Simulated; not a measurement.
Single-point calculation, with input and output: C2H5Si2 (charge +1)

System: C2H5Si2, charge +1.
Method: RKS B3LYP-D4/def2-TZVPP.

The geometry comes from this level: PBE0-D4/def2-TZVP.

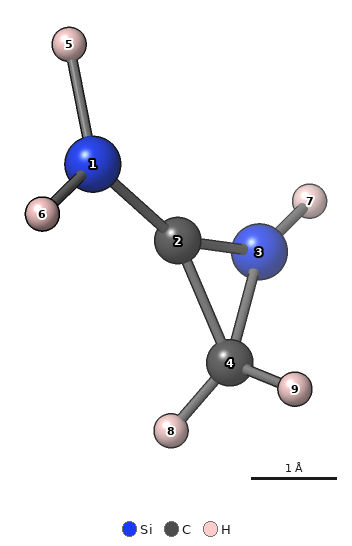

**Figure 1.** The input geometry (ball-and-stick view, seen at a tilt; atoms are numbered from 1 in the order of the input).

Input
```yaml
crystal:
  periodic: [false, false, false]
  atoms:
    - {symbol: Si, position_ang: [-0.832934, 1.347405, -0.969191]}
    - {symbol: C, position_ang: [0.030706, 0.098413, -0.155108]}
    - {symbol: Si, position_ang: [1.362766, -0.963060, -0.008135]}
    - {symbol: C, position_ang: [-0.053954, -0.832778, 1.118174]}
    - {symbol: H, position_ang: [-0.272389, 1.912317, -2.206943]}
    - {symbol: H, position_ang: [-2.116555, 1.878490, -0.477360]}
    - {symbol: H, position_ang: [2.647576, -1.487056, -0.507912]}
    - {symbol: H, position_ang: [-0.825845, -1.600423, 1.117702]}
    - {symbol: H, position_ang: [0.060630, -0.353307, 2.088775]}
basis:
  gaussian: {orbitals: def2-TZVPP}
total_charge: 1
hamiltonian: {xc: {name: B3LYP}, dispersion: d4}
```

Machine: 2 threads of Arm Neoverse V1, 95 GiB of memory available, shared host.

Command:
```bash
dft run in.yaml --threads 2 --pin off --events-out ev --progress --plain --max-ram 4352MiB
```

Log
```
Functional definition: B3LYP
  name "B3LYP"
  cite "Stephens, Devlin, Chabalowski & Frisch, J. Phys. Chem. 98, 11623 (1994) doi:10.1021/j100096a001"
  cite "Becke, Phys. Rev. A 38, 3098 (1988) doi:10.1103/PhysRevA.38.3098"
  cite "Lee, Yang & Parr, Phys. Rev. B 37, 785 (1988) doi:10.1103/PhysRevB.37.785"
  cite "Vosko, Wilk & Nusair, Can. J. Phys. 58, 1200 (1980) doi:10.1139/p80-159"
  parameter a0 = 0.2
  parameter ax = 0.72
  parameter ac = 0.81
  exchange = (1 - a0 - ax)*slater_x + ax*b88_x + a0*exact_x
  correlation = (1 - ac)*vwn_rpa_c + ac*lyp_c
1237 factors; their error is unknown
mean field evaluation 1: about -17876.3301 eV, gradient 1.0e2 eV
mean field evaluation 2: about -17743.1990 eV, gradient 1.9e2 eV
mean field evaluation 4: about -17902.0080 eV, gradient 6.8e0 eV
mean field evaluation 8: about -17902.1461 eV, gradient 1.5e-1 eV
mean field evaluation 16: about -17902.1649 eV, gradient 2.5e-4 eV
mean field -17902.16487205 eV, -657.8924245246 hartree, gradient 1.9e-5 eV, S^2 0.000000; 0 other end points of the search recorded, 0 dependent functions left out
reference -17902.16515112 eV, -657.8924347805 hartree; 22, 22 occupied and 194, 194 virtual orbitals, 1237 factors
Total energy: -17902.49799260 eV, -657.9046664792 hartree
```

Summary

```json
{"quantity": "outcome", "value": "converged"}
{"quantity": "total energy", "value": "−17902.4980 eV"}
{"quantity": "mean-field energy", "value": "−17902.1652 eV"}
{"quantity": "dispersion energy", "value": "−0.3328 eV"}
{"quantity": "SCF solution under orbital rotations", "value": "stable"}
{"quantity": "wall time", "value": "4.9 s (CPU time 7.9 s)"}
{"quantity": "peak memory", "value": "0.37 GiB"}
```
